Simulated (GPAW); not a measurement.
# CaC2 (Immm): G0W0 on several meshes in GPAW

Aim: the GW shift of CaC2 (Immm) against the k mesh.

Calculated with GPAW 26.7.0; LDA and many-body steps on it, plane waves.

## 1. Set-up

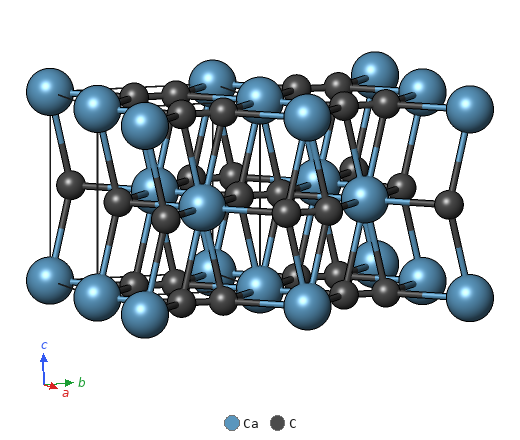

Start, viewed slightly off an axis; calcium blue, carbon dark grey. 2×2×1 cells are drawn. This picture shows the conventional cell, with its axes. Some periodic images of atoms are drawn too.

Coordinates:

```cif
data_structure
_symmetry_space_group_name_H-M 'P 1'
_symmetry_Int_Tables_number 1
_cell_length_a 4.0918
_cell_length_b 4.0918
_cell_length_c 4.0918
_cell_angle_alpha 124.827
_cell_angle_beta 106.674
_cell_angle_gamma 98.162
_cell_volume 49.63
loop_
_atom_site_label
_atom_site_type_symbol
_atom_site_fract_x
_atom_site_fract_y
_atom_site_fract_z
_atom_site_occupancy
Ca1 Ca 0.00000 0.00000 0.00000 1
C2 C 0.37124 0.50000 0.87124 1
C3 C 0.62876 0.50000 0.12876 1
```

The cell and positions are those that the Materials Project relaxed with its own functionals (PBE, PBE+U or r2SCAN), kept fixed.

## 2. Empty states on the mesh, 4×4×4 mesh, 238 bands

This step: GPAW 26.7.0; DFT, LDA, plane waves, PAW.

The sums over transitions need many empty states on a uniform mesh; this step solves for them.

Contents of run.py:

```python
import json
import numpy as np
from gpaw.mpi import world
from gpaw import GPAW

calc = GPAW('gs.gpw').fixed_density(kpts={'size': (4, 4, 4), 'gamma': True},
    parallel={'domain': 1, 'band': 1},
    txt='nscf.txt')
calc.diagonalize_full_hamiltonian(nbands=238)
calc.write('full.gpw', mode='all')
res = {}
kpts = calc.get_ibz_k_points()
res['kpts'] = kpts
res['eigenvalues'] = [calc.get_eigenvalues(kpt=k) for k in range(len(kpts))]
res['n_electrons'] = calc.get_number_of_electrons()

if world.rank == 0:
    with open('result.json', 'w') as f:
        json.dump(res, f, default=lambda x: x.tolist())
```

Launch:

```console
mpirun -n 4 gpaw python run.py
```

Numbers of over 12 decimals in the logs are rounded to 6 here.

Log:

```text
Diagonalizing LCAO Hamiltonian
Converting LCAO to pw mode
convergence criteria:
- Maximum integral of absolute [eigenst]ate change: 4e-08 eV^2 / valence electron
maximum number of iterations: 100

SCF iterations
|iter     |     time |      energy | eigst |  dens |
|iter:   1|  |             | +1.58 |       |
|iter:   2|  |             | +0.59 |       |
|iter:   3|  |             | +0.03 |       |
[...]
|iter:  20|  |             | -6.84 |       |
|iter:  21|  |             | -7.19 |       |
|iter:  22|  |             | -7.51c|       |
SCF steps: 22
  __  _  _
 | _ |_)|_||  |
 |__||  | ||/\| - 26.7.0

Input parameters:
  mode=PW(ecut=600.0),
  convergence={'density': 1e-06, 'bands': -3},
  gpts=array([24, 24, 24]),
  kpts=MonkhorstPack(size=(4, 4, 4), gamma=True),
  maxiter=100,
  nbands=16,
  occupations=Occupations(name='fermi-dirac', width=0.001, fixmagmom=False),
  parallel={'domain': 1, 'band': 1},
  xc=XC(name='LDA')
Matrix size: 1664x1664
# Writing to full.gpw (mode='all')
  [... matrices ...]

timing:  # [seconds]
  Total: 20.647  # ━━━━━━━━━━━━━━━━━━━━━━━━━━━━━━━━━━━━━━━━━━━━━━━━━━━━━━━━━━
```

The job ended after 26 s (4 MPI ranks of Arm Neoverse V2, shared host; peak memory 1.6 GiB).

Numbers from this step:

```yaml
gap: 2.266 eV
k_of_the_valence_top: 0.25, -0.25, 0.25
k_of_the_conduction_bottom: 0, 0, 0
least_direct_gap: 2.555 eV
k_points_computed: 18
lowest_point_of_the_top_converged_band_above_the_valence_top: 150.5074 eV
```

On this mesh the gap is 2.266 eV.

## 3. 4×4×4

G0W0 replaces the xc potential by the self-energy, built once from these orbitals. Only a window of levels is corrected, while the sums run over the empty bands that the input names.

This step: G0W0 on LDA, plane waves, PAW.

Contents of run.py:

```python
import json
import numpy as np
from gpaw.mpi import world
from gpaw.response.g0w0 import G0W0

gw = G0W0('full.gpw',
    filename='gw',
    kpts=[0, 3],
    bands=(7, 11),
    ecut=48,
    nbands=37,
    integrate_gamma='WS',
    ppa=True)
gw.calculate()
res = {mode: {k: v for k, v in r.items() if k != 'sigma_eskwn'}
       for mode, r in gw.all_results.items()}

if world.rank == 0:
    with open('result.json', 'w') as f:
        json.dump(res, f, default=lambda x: x.tolist())
```

Launch:

```console
mpirun -n 4 gpaw python run.py
```

Log:

```text
Using integrator: PointIntegrator
FrequencyGridDescriptor(from 0.000+0.000j to 0.000+27.211j eV, 2 points)
Nonperiodic BCs:  [False False False]
Using integrator: PointIntegrator
FrequencyGridDescriptor(from 0.000+0.000j to 0.000+27.211j eV, 2 points)
Nonperiodic BCs:  [False False False]
  ___  _ _ _
 |   || | | |
 | | || | | |
 |__ ||_____|
 |___|

BZ k-points: Symmetries present (total): 8

  [... matrices ...]
64 k-points: 4 x 4 x 4 Monkhorst-Pack grid + [1/8,1/8,1/8]
18 k-points in the irreducible part of the Brillouin zone
       k-points in crystal coordinates                weights
   0:     0.00000000    0.00000000    0.00000000          1/64
   1:     0.25000000   -0.25000000   -0.25000000          2/64
   2:     0.25000000   -0.25000000    0.00000000          4/64
   3:     0.25000000   -0.25000000    0.25000000          2/64
   4:     0.25000000    0.00000000   -0.25000000          4/64
   5:     0.25000000    0.00000000    0.00000000          4/64
   6:     0.25000000    0.25000000   -0.25000000          2/64
   7:     0.25000000    0.25000000    0.25000000          2/64
   8:     0.50000000    0.00000000    0.00000000          2/64
   9:     0.50000000    0.00000000    0.25000000          8/64
          ...
  17:     0.50000000    0.50000000    0.50000000          1/64

Distributing spins, k-points and bands (1 x 2 x 4) over 4 processes
Number of blocks: 1

Quasi particle states:
k-points (IBZ indices): [0, 3]
Band range: (7, 11)
  [... matrices ...]
Computational parameters:
Plane wave cut-off: 48 eV
Number of bands: 37
Coulomb cutoff: None
Broadening: 0.1 eV

fxc modes: GW
Kernel: RPA
Using Godby-Needs plasmon-pole approximation:
  Fitting energy: i*E0, E0 = 1.000 Hartree
Summing all q:

Calculating screened Coulomb potential
No Coulomb truncation
FrequencyGridDescriptor(from 0.000+0.000j to 0.000+27.211j eV, 2 points)
Removing empty qpoint cache files...

Calculating chi0 body with:
    Ground state adapter containing:
    Number of spins: 1
    Number of kpoints: 64
    Number of irreducible kpoints: 18
    Number of completely occupied states: 9
    Number of partially occupied states: 9
    Occupied states memory: 1.8984375 M / cpu

    Linear response parametrization:
    q_c: [0.0, 0.0, 0.0]
    Number of frequency points: 2
    Planewave cutoff: 48.0
    Number of bands: 37
    Number of planewaves: 39
    Broadening (eta): 1e-06
    comm.size: 4
    kncomm.size: 4
    blockcomm.size: 1

    Memory estimate of potentially large arrays:
        chi0_wGG: 0.046417 M / cpu
Integrating chi0 body.

Symmetries of q_c:
    Direct symmetries (Uq -> q): 8
    Indirect symmetries (TUq -> q): 0
In total 8 allowed symmetries.

  [... matrices ...]
18 groups of equivalent kpoints. 71.875% reduction.

Integral kind: response function
Integrating chi0 head and wings.

Symmetries of q_c:
    Direct symmetries (Uq -> q): 8
    Indirect symmetries (TUq -> q): 0
In total 8 allowed symmetries.

  [... matrices ...]
18 groups of equivalent kpoints. 71.875% reduction.

Integral kind: response function wings

Calculating chi0 body with:
    Ground state adapter containing:
    Number of spins: 1
    Number of kpoints: 64
    Number of irreducible kpoints: 18
    Number of completely occupied states: 9
    Number of partially occupied states: 9
    Occupied states memory: 1.8984375 M / cpu

    Linear response parametrization:
[... the further q-points ...]

Results:
f:      Occupation numbers
eps:     KS-eigenvalues [eV]
vxc:     KS vxc [eV]
exx:     Exact exchange [eV]
sigma:   Self-energies [eV]
dsigma:  Self-energy derivatives
Z:       Renormalization factors
qp:      QP-energies [eV]

k-point 0 (0): (0.000, 0.000, 0.000)                GW
band       f     eps     vxc     exx   sigma  dsigma       Z      qp
                                                                   GW
   7   1.000   1.704 -14.868 -17.411   2.263  -0.256   0.796   1.481
   8   1.000   1.965 -14.713 -17.212   2.233  -0.257   0.795   1.753
   9   0.000   4.520 -12.227  -6.935  -2.972  -0.214   0.824   6.431
  10   0.000   5.784 -14.108  -8.261  -3.013  -0.221   0.819   8.106

k-point 1 (3): (0.250, -0.250, 0.250)                GW
band       f     eps     vxc     exx   sigma  dsigma       Z      qp
                                                                   GW
   7   1.000   1.324 -14.263 -16.971   2.368  -0.261   0.793   1.054
   8   1.000   2.255 -15.707 -19.564   3.630  -0.271   0.787   2.076
   9   0.000   6.301 -13.416  -7.562  -3.258  -0.225   0.816   8.421
  10   0.000   7.458 -13.796  -6.780  -4.009  -0.215   0.823   9.935
```

Run time: 17 s. Hardware: 4 MPI ranks; peak memory 1.1 GiB.

This step gave:

```
G0W0 gap on the points computed              : 4.355 eV
least direct G0W0 gap on the computed points : 4.678 eV
Z at the valence top                         : 0.7868
Z at the conduction bottom                   : 0.8235
starting gap on the mesh                     : 2.266 eV
k of the valence top                         : 0.25, -0.25, 0.25
k of the conduction bottom                   : 0, 0, 0
```

The gap on the mesh goes from 2.27 eV to 4.35 eV, a correction of +2.09 eV.

## 4. Empty states on the mesh, 6×6×6 mesh, 47 bands

This step: DFT, LDA, plane waves, PAW.

Contents of run.py:

```python
import json
import numpy as np
from gpaw.mpi import world
from gpaw import GPAW

calc = GPAW('gs.gpw').fixed_density(kpts={'size': (6, 6, 6), 'gamma': True},
    nbands=54,
    convergence={'bands': 47},
    txt='nscf.txt')
calc.write('full.gpw', mode='all')
res = {}
kpts = calc.get_ibz_k_points()
res['kpts'] = kpts
res['eigenvalues'] = [calc.get_eigenvalues(kpt=k) for k in range(len(kpts))]
res['n_electrons'] = calc.get_number_of_electrons()

if world.rank == 0:
    with open('result.json', 'w') as f:
        json.dump(res, f, default=lambda x: x.tolist())
```

Launch:

```console
mpirun -n 4 gpaw python run.py
```

Log:

```text
Diagonalizing LCAO Hamiltonian
Converting LCAO to pw mode
convergence criteria:
- Maximum integral of absolute [eigenst]ate change: 4e-08 eV^2 / valence electron
maximum number of iterations: 100

SCF iterations
|iter     |     time |      energy | eigst |  dens |
|iter:   1|  |             | +3.94 |       |
|iter:   2|  |             | +2.54 |       |
|iter:   3|  |             | +1.41 |       |
[...]
|iter:  10|  |             | -6.55 |       |
|iter:  11|  |             | -7.18 |       |
|iter:  12|  |             | -7.68c|       |
SCF steps: 12
  __  _  _
 | _ |_)|_||  |
 |__||  | ||/\| - 26.7.0

Input parameters:
  mode=PW(ecut=600.0),
  convergence={'bands': 47},
  gpts=array([24, 24, 24]),
  kpts=MonkhorstPack(size=(6, 6, 6), gamma=True),
  maxiter=100,
  nbands=54,
  occupations=Occupations(name='fermi-dirac', width=0.001, fixmagmom=False),
  parallel={},
  xc=XC(name='LDA')
# Writing to full.gpw (mode='all')
  [... matrices ...]

timing:  # [seconds]
  Total: 0.057  # ━━━━━━━━━━━━━━━━━━━━━━━━━━━━━━━━━━━━━━━━━━━━━━━━━━━━━━━━━━━
```

Elapsed: 22 s, on 4 MPI ranks; peak memory 0.76 GiB; 86 s of CPU time.

This step gave:

| Item | Value |
| --- | --- |
| gap | 2.319 eV |
| k of the valence top | 0.3333, -0.1667, 0.1667 |
| k of the conduction bottom | 0, 0, 0 |
| least direct gap | 2.555 eV |
| k points computed | 46 |
| lowest point of the top converged band, above the valence top | 40.61 eV |

On this mesh the gap is 2.319 eV.

## 5. 6×6×6

This step: G0W0 on LDA, plane waves, PAW.

Contents of run.py:

```python
import json
import numpy as np
from gpaw.mpi import world
from gpaw.response.g0w0 import G0W0

gw = G0W0('full.gpw',
    filename='gw',
    kpts=[0, 15],
    bands=(7, 11),
    ecut=48,
    nbands=37,
    integrate_gamma='WS',
    ppa=True)
gw.calculate()
res = {mode: {k: v for k, v in r.items() if k != 'sigma_eskwn'}
       for mode, r in gw.all_results.items()}

if world.rank == 0:
    with open('result.json', 'w') as f:
        json.dump(res, f, default=lambda x: x.tolist())
```

Launch:

```console
mpirun -n 4 gpaw python run.py
```

Log:

```text
Using integrator: PointIntegrator
FrequencyGridDescriptor(from 0.000+0.000j to 0.000+27.211j eV, 2 points)
Nonperiodic BCs:  [False False False]
Using integrator: PointIntegrator
FrequencyGridDescriptor(from 0.000+0.000j to 0.000+27.211j eV, 2 points)
Nonperiodic BCs:  [False False False]
  ___  _ _ _
 |   || | | |
 | | || | | |
 |__ ||_____|
 |___|

BZ k-points: Symmetries present (total): 8

  [... matrices ...]
216 k-points: 6 x 6 x 6 Monkhorst-Pack grid + [1/12,1/12,1/12]
46 k-points in the irreducible part of the Brillouin zone
       k-points in crystal coordinates                weights
   0:     0.00000000    0.00000000    0.00000000          1/216
   1:     0.16666667   -0.16666667   -0.16666667          2/216
   2:     0.16666667   -0.16666667    0.00000000          4/216
[...]
9:     0.33333333   -0.33333333    0.00000000          4/216
          ...
  45:     0.50000000    0.50000000    0.50000000          1/216

Distributing spins, k-points and bands (1 x 2 x 4) over 4 processes
Number of blocks: 1

Quasi particle states:
k-points (IBZ indices): [0, 15]
Band range: (7, 11)
  [... matrices ...]
Computational parameters:
Plane wave cut-off: 48 eV
Number of bands: 37
Coulomb cutoff: None
Broadening: 0.1 eV

fxc modes: GW
Kernel: RPA
Using Godby-Needs plasmon-pole approximation:
  Fitting energy: i*E0, E0 = 1.000 Hartree
Summing all q:

Calculating screened Coulomb potential
No Coulomb truncation
FrequencyGridDescriptor(from 0.000+0.000j to 0.000+27.211j eV, 2 points)
Removing empty qpoint cache files...

Calculating chi0 body with:
    Ground state adapter containing:
    Number of spins: 1
    Number of kpoints: 216
    Number of irreducible kpoints: 46
    Number of completely occupied states: 9
[...]
q_c: [1.3877787807814457e-17, 1.3877787807814457e-17, 1.3877787807814457e-17]
    Number of frequency points: 2
    Planewave cutoff: 48.0
    Number of bands: 37
    Number of planewaves: 39
    Broadening (eta): 1e-06
    comm.size: 4
    kncomm.size: 4
    blockcomm.size: 1

    Memory estimate of potentially large arrays:
        chi0_wGG: 0.046417 M / cpu
Integrating chi0 body.

Symmetries of q_c:
    Direct symmetries (Uq -> q): 8
    Indirect symmetries (TUq -> q): 0
In total 8 allowed symmetries.

  [... matrices ...]
46 groups of equivalent kpoints. 78.703704% reduction.

Integral kind: response function
Integrating chi0 head and wings.

Symmetries of q_c:
    Direct symmetries (Uq -> q): 8
    Indirect symmetries (TUq -> q): 0
In total 8 allowed symmetries.

  [... matrices ...]
46 groups of equivalent kpoints. 78.703704% reduction.

Integral kind: response function wings

Calculating chi0 body with:
    Ground state adapter containing:
    Number of spins: 1
    Number of kpoints: 216
    Number of irreducible kpoints: 46
    Number of completely occupied states: 9
    Number of partially occupied states: 9
[... the further q-points ...]

Results:
f:      Occupation numbers
eps:     KS-eigenvalues [eV]
vxc:     KS vxc [eV]
exx:     Exact exchange [eV]
sigma:   Self-energies [eV]
dsigma:  Self-energy derivatives
Z:       Renormalization factors
qp:      QP-energies [eV]

k-point 0 (0): (0.000, 0.000, 0.000)                GW
band       f     eps     vxc     exx   sigma  dsigma       Z      qp
                                                                   GW
   7   1.000   1.704 -14.868 -17.387   2.242  -0.256   0.796   1.484
   8   1.000   1.965 -14.713 -17.196   2.223  -0.258   0.795   1.758
   9   0.000   4.520 -12.227  -6.952  -2.954  -0.214   0.824   6.433
[...]
k-point 1 (15): (0.333, -0.167, 0.167)                GW
band       f     eps     vxc     exx   sigma  dsigma       Z      qp
                                                                   GW
[...]
9   0.000   6.382 -13.174  -7.431  -3.235  -0.224   0.817   8.431
  10   0.000   7.509 -14.003  -6.882  -4.034  -0.218   0.821  10.043
```

Elapsed: 1.7 min, on 4 MPI ranks; peak memory 1.5 GiB; 6.8 min of CPU time.

Numbers from this step:

```yaml
g0w0_gap_on_the_points_computed: 4.419 eV
least_direct_g0w0_gap_on_the_computed_points: 4.674 eV
z_at_the_valence_top: 0.7871
z_at_the_conduction_bottom: 0.8237
starting_gap_on_the_mesh: 2.319 eV
k_of_the_valence_top: 0.3333, -0.1667, 0.1667
k_of_the_conduction_bottom: 0, 0, 0
```

Against G0W0 in GPAW (4×4×4 mesh, 37 bands, screening to 48 eV, Godby-Needs plasmon pole), the gap moves by +0.065 eV.

## 6. The runs together

Times are wall times on 4 MPI ranks of Arm Neoverse V2, shared host, good to a factor of about two.

| run | mesh | bands | screening cutoff (eV) | DFT gap (eV) | gap on the mesh (eV) | direct (eV) | time |
| --- | --- | --- | --- | --- | --- | --- | --- |
| 4×4×4 | 4×4×4 | 37 | 48 | 2.266 | 4.355 | 4.678 | 17 s |
| 6×6×6 | 6×6×6 | 37 | 48 | 2.319 | 4.419 | 4.674 | 1.7 min |

## 7. Summary of results

| Property | Result |
| --- | --- |
| 4×4×4 | 4.355 eV |
| 6×6×6 | 4.419 eV |
| known limits | not at the basis limit; coarse k mesh |

**Reading.** 6×6×6: +0.065 eV against 4×4×4, +0.053 eV of it in the start. Bands and cutoff are finite, so the gap is not at the basis limit. The miss can reach some tenths of an eV and take either sign; the mesh is an error of its own. These stock PAW sets were not made for GW. In the G0W0 runs levels were corrected at 2 k points alone, so a gap called «on the mesh» is the least over those, and an edge elsewhere would be missed. The 4×4×4 mesh is coarse for this cell, which bears on the long-range parts of exchange and screening.

[Paths, hosts, dates, memory and timing lines, banners, echoed tables and standing remarks are left out of the program output.]

[Logs are printed without paths, hosts, clocks, repeated set-up lines and the standing remarks that a program may print on its own settings, such as how far it seeks lower states.]

[Runs of the session that timed out or met a known fault of the program may be left out.]

[Hosts, paths, dates, database ids (printed as entryN), source tags and the programs' standing remarks are cut or masked in the printed files.]
